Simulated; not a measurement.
**ZrGeS: bonding charge in real space**

Aim: see in ZrGeS how the density differs from that of free atoms, which states sit where, how the density follows a moved atom, where a hole goes and how compression changes the bonding charge. The geometry is as listed and is not relaxed.

Program: an electronic-structure code. Level of theory: DFT PBE, scalar-relativistic, plane waves, PAW. These are calculated values, not measurements.

### 1 The structure to begin with

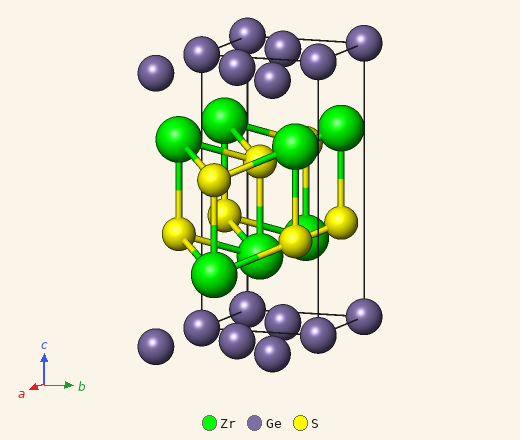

Start, viewed slightly off an axis; zirconium green, germanium purple, sulfur yellow. 2×1×1 cells are drawn. Atoms on the faces are drawn again on the opposite ones.

Structure file:

```cif
data_structure
_symmetry_space_group_name_H-M 'P 1'
_symmetry_Int_Tables_number 1
_cell_length_a 3.6260
_cell_length_b 3.6260
_cell_length_c 8.0190
_cell_angle_alpha 90.000
_cell_angle_beta 90.000
_cell_angle_gamma 90.000
_cell_volume 105.43
loop_
_atom_site_label
_atom_site_type_symbol
_atom_site_fract_x
_atom_site_fract_y
_atom_site_fract_z
_atom_site_occupancy
Zr1 Zr 0.00000 0.50000 0.27600 1
Zr2 Zr 0.50000 0.00000 0.72400 1
Ge1 Ge 0.00000 0.00000 0.00000 1
Ge2 Ge 0.50000 0.50000 0.00000 1
S1 S 0.00000 0.50000 0.62200 1
S2 S 0.50000 0.00000 0.37800 1
```

The structure comes from the Crystallography Open Database.

### 2 Self-consistent density

The input, input.yaml:

```yaml
crystal:
  lattice:
    - [3.626, 0.0, 0.0]
    - [0.0, 3.626, 0.0]
    - [0.0, 0.0, 8.019]
  atoms:
    - { symbol: Zr, position: [0.0, 0.5, 0.276] }
    - { symbol: Zr, position: [0.5, 0.0, 0.724] }
    - { symbol: Ge, position: [0.0, 0.0, 0.0] }
    - { symbol: Ge, position: [0.5, 0.5, 0.0] }
    - { symbol: S, position: [0.0, 0.5, 0.622] }
    - { symbol: S, position: [0.5, 0.0, 0.378] }
basis:
  ecutwfc: 420
  fft_grid_basis: typed
kpoints:
  mp_grid: { grid: [8, 8, 4] }
hamiltonian:
  xc: pbe
  pseudopotentials: { kind: paw }
scf:
  occupations: { method: gaussian, width: 0.05 }
output:
  forces: true
  stress: true
  eigenvalues: true
  bader: true
  write_density: true
  volumetric_format: npy
  elf: true
```

Run with:

```bash
$ dft run input.yaml --threads 2 --pin off --max-ram 4096MiB --backend cpu --events-out ev --progress --plain --runs-dir out
```

The log of the run, shortened:

```text
Warning: RAYON_NUM_THREADS=2 ignored (pool sized by the plan → 2); use --threads N
[...]
Pseudopotentials: kind: paw
Pseudopotential: Zr, paw, valence charge 12, recommended cutoff 420 eV (normal), Zr.paw
Pseudopotential: Ge, paw, valence charge 14, recommended cutoff 420 eV (normal), Ge.paw
Pseudopotential: S, paw, valence charge 6, recommended cutoff 420 eV (normal), S.paw
Functional definition: PBE
[...]
Crystal: 6 atoms, lattice volume = 105.433 Å³
Basis set: ecut = 420 eV, 2051 PW (Γ), exchange–correlation on 50×50×108 points (8 copies of the dense FFT grid, shifted against one another)
Bands: 39, of which v1, the nominal top of the filled ones, is band 32 counted from 1 (31 counted from 0)
Symmetry: 16 space group operations
Space group: P4/nmm (ITA 129), of the structure as read, at distance tolerance 4.7e-5 Å
k-points: 45 of 256
[...]
SCF iter   1: F=—  HF=-18768.717477 eV  |F-HF|=—  |Δ(HF+E_count)|=         —  Δρ=3.58e-3  dr2=1.33e-2  ethr=1.77e-3  ⟨swp⟩=6.1  Hψ=7392  notcnv=0
[...]
SCF iter   6: F=-18768.721245 eV  HF=-18768.721245 eV  |F-HF|=4.20e-8  |Δ(HF+E_count)|=   2.34e-7  Δρ=8.00e-6  dr2=3.87e-8  ethr=1.56e-10  ⟨swp⟩=7.9  Hψ=7392  notcnv=0
[...]
SCF converged after 6 iterations
Free energy (F): -18768.721245 eV
[...]
E sigma→0 (E₀):  -18768.720730 eV
Entropy (-TS):   -0.001029 eV (-0.171 meV/atom)
Fermi energy:    13.689031 eV
[...]
--- Forces (eV/Å), atoms counted from 1 ---
  atom   1  Zr     0.00000000     0.00000000     0.03050047
  atom   2  Zr     0.00000000     0.00000000    -0.03050047
  atom   3  Ge     0.00000000     0.00000000     0.00000000
  atom   4  Ge     0.00000000     0.00000000    -0.00000000
  atom   5  S      0.00000000     0.00000000    -0.07516876
  atom   6  S      0.00000000     0.00000000     0.07516876
[...]
--- Stress (GPa, compression-positive) ---
        2.578308       0.000000       0.000000
        0.000000       2.578308       0.000000
        0.000000       0.000000       2.901207
  P = ⅓ Tr σ = 2.6859 GPa (26.859 kbar)
--- Band table (eV; the first three rows and the last of 45) ---
[...]
--- Bader charges: 6 sites ---
  site symbol  charge [e]  shift [e]
     0     Zr      1.7062     0.0005
     1     Zr      1.7062     0.0005
     2     Ge     -0.5375     0.0000
     3     Ge     -0.5375     0.0000
     4      S     -1.1687     0.0005
     5      S     -1.1687     0.0005
  estimated error of the sums over rays = 7.1e-4 e
```

Wall time 41 s (2 threads of Arm Neoverse N1, shared host); peak memory 0.47 GiB.

### 3 The fields of the base run

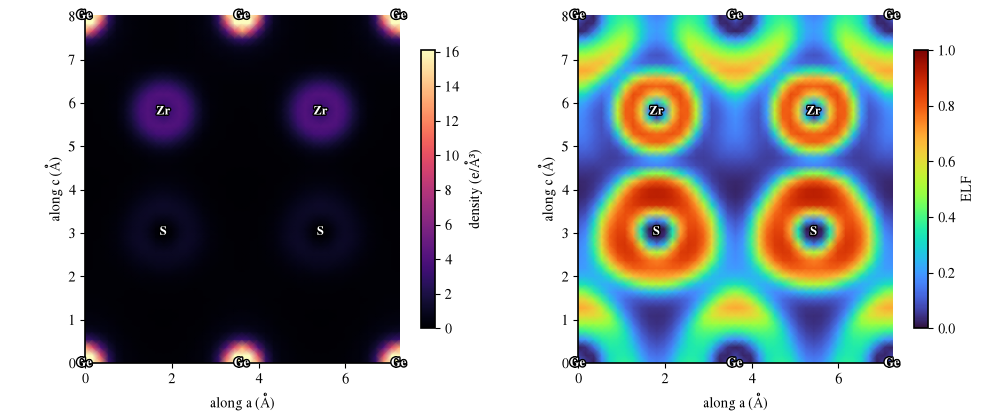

Density (left) and ELF (right) in a lattice plane of the grid's cell (edges 3.63 and 8.02 Å, at 0.000 of the third edge), which holds Zr and Ge and S. Only atoms in the plane are labelled; the density scale stops at 16.09 e/Å³. Both are smooth fields of the valence electrons: close to the nuclei they are not physical.

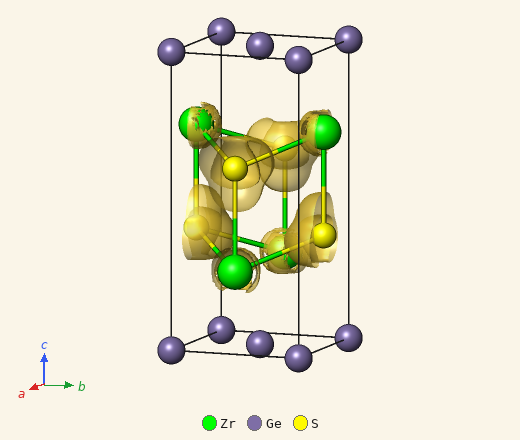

Surface of ELF = 0.81, drawn in one cell.

Outside the cores ELF peaks at 0.91 in the shell around S, 0.8 Å from S; 0.87 beside S, off the lines to its neighbours, 0.8 Å from S; 0.69 beside Ge, off the lines to its neighbours, 1.3 Å from Ge.

The reference for the deformation density is the superposition of neutral spherical atoms (taken from a run stopped after its first cycle, not shown).

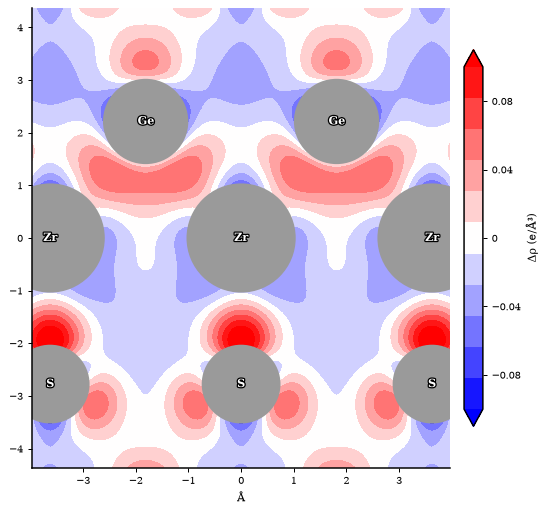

Bonding charge density, ρ(crystal) − Σ ρ(neutral atoms): a map on the (100) plane of the conventional cell, with grey discs over the atomic cores.

**What does the deformation density say about the bonding?**

Ge–Ge (2.56 Å): Δρ is +0.05 e/Å³ at the midpoint. S–Zr (2.69 Å): Δρ is +0.04 e/Å³ at the midpoint. S–Zr (2.77 Å): Δρ is +0.05 e/Å³ at the midpoint. Outside the cores the largest gain is 0.13 e/Å³, at the edge of the S core regions, and the largest loss 0.06 e/Å³, at the edge of the Zr core regions. The rearranged charge, half the integral of |Δρ|, is about 0.20 e an atom. Bader charges: Zr +1.71, Ge −0.54 and S −1.17 e.

### 4 Densities by energy window

The windows are set from the levels of the base run, in eV from its Fermi level.

input.yaml: that of step 2 with these lines changed.

```diff
@@ -22,9 +22,28 @@
   occupations: { method: gaussian, width: 0.05 }
+  n_extra_bands: 6
 output:
   forces: true
-  stress: true
+  stress: false
   eigenvalues: true
-  bader: true
-  write_density: true
+  bader: false
+  write_density: false
   volumetric_format: npy
-  elf: true
+  band_densities:
+    - { e_range: [-0.25, 0.25] }
+    - { e_range: [-1.2, 0.0] }
+    - { e_range: [0.0, 1.2] }
+    - { e_range: [-12.47, -8.3] }
+    - { e_range: [-8.3, -4.15] }
+    - { e_range: [-14.99, -13.32] }
+    - { e_range: [-24.95, -24.39] }
+  dos:
+    e_range: [-30, 8]
+    de: 0.02
+    method: { smearing: { sigma: 0.03, scheme: gaussian } }
+    projected: { site_lists: { Ge: [Ge], S: [S], Zr: [Zr] } }
+checkpoint:
+  read: start.run
+  write: ck
+  compress: false
+  write_wavefunctions: false
+  write_every: 100000
```

Run with:

```bash
$ dft run input.yaml --threads 2 --pin off --max-ram 4096MiB --backend cpu --events-out ev --progress --plain --runs-dir out
```

The log of the run, shortened:

```text
Warning: RAYON_NUM_THREADS=2 ignored (pool sized by the plan → 2); use --threads N
scf.n_extra_bands = 6 over 32 filled bands (N_el = 64.0): the run solves 38 bands
[...]
Pseudopotentials: kind: paw
Pseudopotential: Zr, paw, valence charge 12, recommended cutoff 420 eV (normal), Zr.paw
Pseudopotential: Ge, paw, valence charge 14, recommended cutoff 420 eV (normal), Ge.paw
Pseudopotential: S, paw, valence charge 6, recommended cutoff 420 eV (normal), S.paw
Functional definition: PBE
[...]
Crystal: 6 atoms, lattice volume = 105.433 Å³
Basis set: ecut = 420 eV, 2051 PW (Γ), exchange–correlation on 50×50×108 points (8 copies of the dense FFT grid, shifted against one another)
Bands: 38, of which v1, the nominal top of the filled ones, is band 32 counted from 1 (31 counted from 0)
Symmetry: 16 space group operations
Space group: P4/nmm (ITA 129), of the structure as read, at distance tolerance 4.7e-5 Å
[...]
  atom   2  Zr     0.00000000     0.00000000    -0.03049129
  atom   3  Ge     0.00000000     0.00000000    -0.00000000
  atom   4  Ge     0.00000000     0.00000000    -0.00000000
  atom   5  S      0.00000000     0.00000000    -0.07517274
  atom   6  S      0.00000000     0.00000000     0.07517274
[...]
--- Band table (eV; the first three rows and the last of 45) ---
[...]
--- Band densities, each state counted as filled ---
  window                                       electrons  max residual (eV)  cut levels
  e_range: [-0.25, 0.25]                        0.648438             1.3e-4           0
  e_range: [-1.2, 0]                            1.156250             2.3e-6           0
  e_range: [0, 1.2]                             2.835938             1.2e-4           0
  e_range: [-12.47, -8.3]                       2.781250             2.0e-6           0
  e_range: [-8.3, -4.15]                        9.195312             2.3e-6           0
  e_range: [-14.99, -13.32]                     4.000000             2.3e-6           0
  e_range: [-24.95, -24.39]                    20.000000             3.6e-7           0
```

It took 14 s on 2 threads of Arm Neoverse N1, shared host; peak memory 0.46 GiB.

```tsv
window (eV from the Fermi level)	what it holds	electrons a cell	main Löwdin character
−24.9 to −24.4 eV	a separate group of bands (semicore or deep states)	20.00	Ge 3d (over 95 %)
−15.0 to −13.3 eV	a separate group of bands (semicore or deep states)	4.00	S 3s (75 %), Zr 5s (10 %) and Zr 4d (10 %)
−12.5 to −8.3 eV	the lower third of the occupied valence band	2.78	Ge 4s (55 %), Ge 4p (25 %) and Zr 4d (10 %)
−8.3 to −4.2 eV	the middle third of the occupied valence band	9.20	S 3p (55 %), Zr 4d (20 %) and Ge 4p (15 %)
−1.2 to 0.0 eV	the filled states just under the Fermi level	1.16	Zr 4d (50 %), Ge 4p (25 %) and S 3p (15 %)
−0.25 to +0.25 eV	the states at the Fermi level	0.65	Zr 4d (65 %), Ge 4p (15 %) and S 3p (10 %)
0.0 to +1.2 eV	the empty states just over the Fermi level	2.84	Zr 4d (75 %)
```

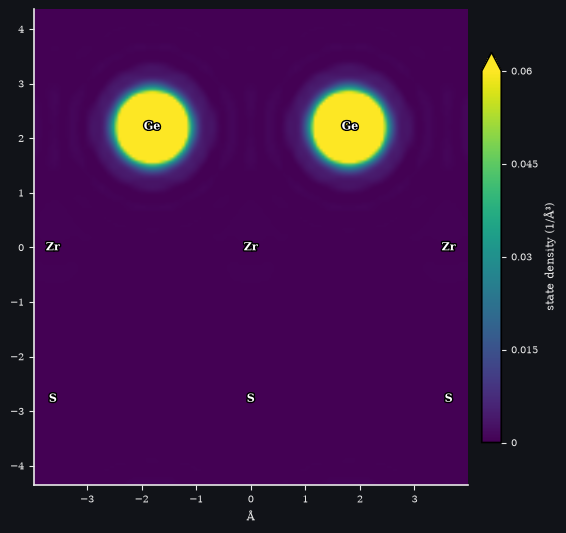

Density of the Kohn–Sham states from −24.9 to −24.4 eV about the Fermi level (a separate group of bands (semicore or deep states)), scaled to one electron a cell: a map on the (100) plane of the conventional cell.

**Describe these states.**

Projected on a minimal set of atomic orbitals (Löwdin), they are Ge 3d (over 95 %).
In space (atomic cells sized by Bader volumes) the density divides as Ge over 95 %, Zr little and S little.
It nearly vanishes midway along Ge–Ge contacts.
It nearly vanishes midway along S–Zr contacts.
The group holds 20 electrons' worth of states (spin counted) in the cell of the calculation (6 atoms).
The states are tightly held on the atoms.

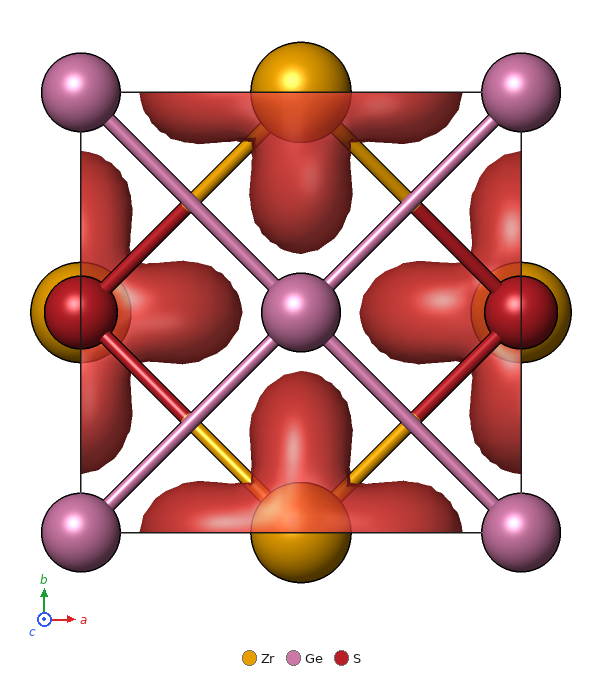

Density of the Kohn–Sham states from −0.25 to +0.25 eV about the Fermi level (the states at the Fermi level), scaled to one electron a cell: red surface at 0.02 1/Å³, in the conventional cell seen along the c axis.

**What is the character of these states?**

Löwdin projections on the PAW files' atomic orbitals give Zr 4d (65 %), Ge 4p (15 %) and S 3p (10 %). In space (atomic cells sized by Bader volumes) the density divides as Zr about 45 %, Ge about 30 % and S about 25 %.

### 5 Moving S5 by 0.05 Å

The shift is (0.050, 0.000, 0.000) Å; all periodic copies of the atom move with it.

input.yaml: that of step 2 with these lines changed.

```diff
@@ -10,3 +10,3 @@
     - { symbol: Ge, position: [0.5, 0.5, 0.0] }
-    - { symbol: S, position: [0.0, 0.5, 0.622] }
+    - { symbol: S, position: [0.0137892995, 0.5, 0.622] }
     - { symbol: S, position: [0.5, 0.0, 0.378] }
@@ -29,2 +29 @@
   volumetric_format: npy
-  elf: true
```

Run with:

```bash
$ dft run input.yaml --threads 2 --pin off --max-ram 4096MiB --backend cpu --events-out ev --progress --plain --runs-dir out
```

The log of the run, shortened:

```text
Warning: RAYON_NUM_THREADS=2 ignored (pool sized by the plan → 2); use --threads N
[...]
Pseudopotentials: kind: paw
Pseudopotential: Zr, paw, valence charge 12, recommended cutoff 420 eV (normal), Zr.paw
Pseudopotential: Ge, paw, valence charge 14, recommended cutoff 420 eV (normal), Ge.paw
Pseudopotential: S, paw, valence charge 6, recommended cutoff 420 eV (normal), S.paw
Functional definition: PBE
[...]
Crystal: 6 atoms, lattice volume = 105.433 Å³
Basis set: ecut = 420 eV, 2051 PW (Γ), exchange–correlation on 50×50×108 points (8 copies of the dense FFT grid, shifted against one another)
Bands: 39, of which v1, the nominal top of the filled ones, is band 32 counted from 1 (31 counted from 0)
Symmetry: 2 space group operations
Space group: Pm (ITA 6), of the structure as read, at distance tolerance 4.7e-5 Å
k-points: 90 of 256 (time reversal used)
[...]
Entropy (-TS):   -0.001031 eV (-0.172 meV/atom)
Fermi energy:    13.688776 eV
[...]
--- Forces (eV/Å), atoms counted from 1 ---
  atom   1  Zr     0.00805531     0.00000000     0.03072972
  atom   2  Zr     0.23593420     0.00000000    -0.02303424
  atom   3  Ge    -0.00417059     0.00000000     0.00031738
  atom   4  Ge     0.01694932     0.00000000     0.00191037
  atom   5  S     -0.35290318     0.00000000    -0.08250287
  atom   6  S      0.09613648     0.00000000     0.07257937
[...]
--- Stress (GPa, compression-positive) ---
        2.615557       0.000000       0.113984
        0.000000       2.649559       0.000000
        0.113984       0.000000       2.928353
  P = ⅓ Tr σ = 2.7312 GPa (27.312 kbar)
--- Band table (eV; the first three rows and the last of 90) ---
[...]
--- Bader charges: 6 sites ---
  site symbol  charge [e]  shift [e]
     0     Zr      1.7060     0.0005
     1     Zr      1.7057     0.0005
     2     Ge     -0.5372     0.0000
     3     Ge     -0.5374     0.0000
     4      S     -1.1685     0.0005
     5      S     -1.1686     0.0005
  estimated error of the sums over rays = 8.4e-4 e
```

Wall time 63 s (2 threads of Arm Neoverse N1, shared host); peak memory 0.53 GiB.

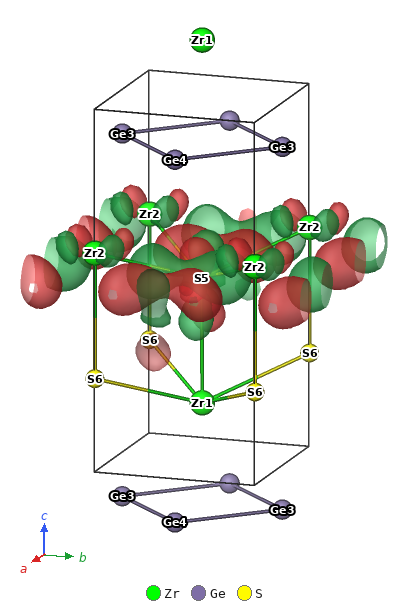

S5 was moved by 0.05 Å along [1 0 0] (arrow, not to scale). Change of the density less the rigid motion of the neutral atom's own density: green surfaces at +0.004 and red ones at −0.004 e/Å³, in the cell of the calculation (origin moved) seen slightly off an axis.

**Describe the electronic response.**

About 0.04 e is rearranged in the cell. The largest gain outside the cores, 0.01 e/Å³, lies at the edge of the S core regions, and the largest loss, 0.01 e/Å³, 1.5 Å from a Zr nucleus.

**What restoring force does the move bring?**

The force on it changes by 0.35 eV/Å along the move, against it: a stiffness of about 7.1 eV/Å² for this sublattice shift.

### 6 Removing 0.5 electron a cell

A uniform background keeps the cell neutral, and the atoms stay fixed.

input.yaml: that of step 2 with these lines changed.

```diff
@@ -12,2 +12,3 @@
     - { symbol: S, position: [0.5, 0.0, 0.378] }
+total_charge: 0.5
 basis:
@@ -29,2 +30 @@
   volumetric_format: npy
-  elf: true
```

Run with:

```bash
$ dft run input.yaml --threads 2 --pin off --max-ram 4096MiB --backend cpu --events-out ev --progress --plain --runs-dir out
```

The log of the run, shortened:

```text
Warning: RAYON_NUM_THREADS=2 ignored (pool sized by the plan → 2); use --threads N
[...]
Pseudopotentials: kind: paw
Pseudopotential: Zr, paw, valence charge 12, recommended cutoff 420 eV (normal), Zr.paw
Pseudopotential: Ge, paw, valence charge 14, recommended cutoff 420 eV (normal), Ge.paw
Pseudopotential: S, paw, valence charge 6, recommended cutoff 420 eV (normal), S.paw
Functional definition: PBE
[...]
Crystal: 6 atoms, lattice volume = 105.433 Å³
Basis set: ecut = 420 eV, 2051 PW (Γ), exchange–correlation on 50×50×108 points (8 copies of the dense FFT grid, shifted against one another)
Bands: 39, of which v1, the nominal top of the filled ones, is band 32 counted from 1 (31 counted from 0)
Symmetry: 16 space group operations
Space group: P4/nmm (ITA 129), of the structure as read, at distance tolerance 4.7e-5 Å
k-points: 45 of 256
[...]
Entropy (-TS):   -0.001370 eV (-0.228 meV/atom)
Fermi energy:    13.108360 eV
[...]
--- Forces (eV/Å), atoms counted from 1 ---
  atom   1  Zr     0.00000000     0.00000000     0.54090408
  atom   2  Zr     0.00000000     0.00000000    -0.54090408
  atom   3  Ge     0.00000000     0.00000000    -0.00000000
  atom   4  Ge     0.00000000     0.00000000     0.00000000
  atom   5  S      0.00000000     0.00000000    -0.05814772
  atom   6  S      0.00000000     0.00000000     0.05814772
[...]
--- Stress (GPa, compression-positive) ---
        4.391673       0.000000       0.000000
        0.000000       4.391673       0.000000
        0.000000       0.000000       7.386662
  P = ⅓ Tr σ = 5.3900 GPa (53.900 kbar)
--- Band table (eV; the first three rows and the last of 45) ---
[...]
--- Bader charges: 6 sites ---
  site symbol  charge [e]  shift [e]
     0     Zr      1.8096     0.0005
     1     Zr      1.8096     0.0005
     2     Ge     -0.4547     0.0000
     3     Ge     -0.4547     0.0000
     4      S     -1.1049     0.0005
     5      S     -1.1049     0.0005
  estimated error of the sums over rays = 6.1e-4 e
```

It took 42 s on 2 threads of Arm Neoverse N1, shared host; peak memory 0.47 GiB.

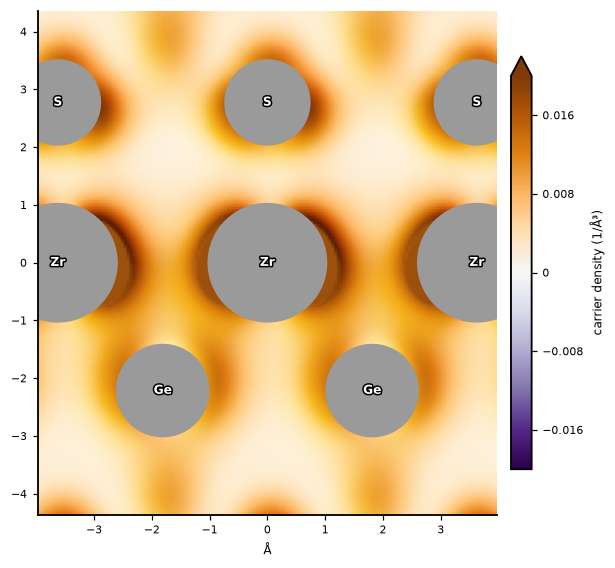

Where the hole sits when 0.5 electron is taken from the 6-atom cell (uniform compensating background, atoms fixed); the change of density for each carrier, counted positive where the carrier is: a map on the (010) plane of the conventional cell, with grey discs over the atomic cores.

**Describe the change of density.**

- In space (atomic cells sized by Bader volumes, not orbital character) the change of density that the hole brings, screening included, divides as Ge about 35 %, S about 35 % and Zr about 35 %; this need not match the band edge's orbital character.
- Outside the cores it is densest at the edge of the Zr core regions.
- There is almost no counter-flow of charge.

(Part 1 of 2 ends here.)
